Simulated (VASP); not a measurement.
# Al₂O₃: absorption with the interaction of electron and hole

Corundum (Al₂O₃), trigonal, space group R3̄c (No. 167), with a = 4.760 Å and c = 12.996 Å. VASP solved the Bethe–Salpeter equation on G₀W₀ levels that start from PBE, with 5 filled and 5 empty bands. The dashed curve leaves the interaction of electron and hole out. All lines were widened by a Gaussian of 0.67 eV.

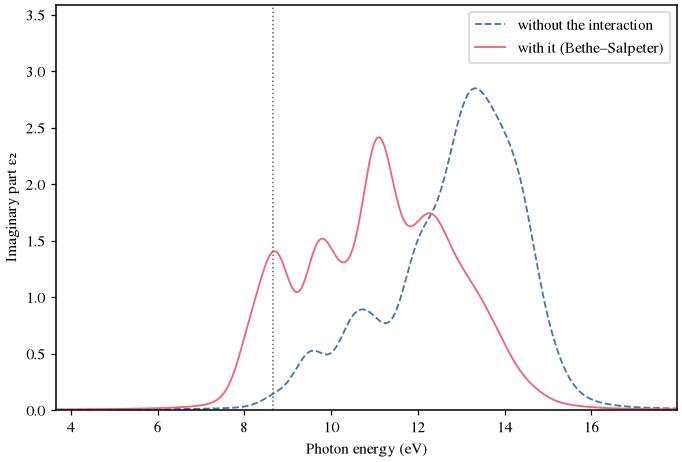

The dotted line marks the smallest vertical gap on the mesh, 8.65 eV. The run's lowest bright exciton lies at 8.10 eV, 0.55 eV below that gap: an electron and a hole bound to each other. The wide lines of the plot merge it with its neighbours. The interaction adds strength to the first part of the spectrum.

On a mesh of 6 × 6 × 6 k-points a binding energy isn't settled, but the trend is clear. Only the bands nearest the gap take part, so both curves lack strength, most of all at high energy.

Unless a measurement is named, the values are calculated.

Wall times in the study that this comes from, which may hold more runs than are used here (VASP, PBE, Al2O3, 10 atoms, k-mesh 6×6×6, cutoff 440 eV), all on 8 MPI ranks of AMD EPYC 7R43 (Zen 3), shared host:

| run | bands | screening cutoff | runs | wall time |
| --- | --- | --- | --- | --- |
| SCF and bands | – | – | 1 | 63 s |
| empty bands | – | – | 1 | 2.7 min |
| ALGO = BSE | 200 | 100 eV | 2 | 39 s to 1.8 min each |

Each time is that of one step. Some steps read the files of earlier runs, which need not all be listed here.
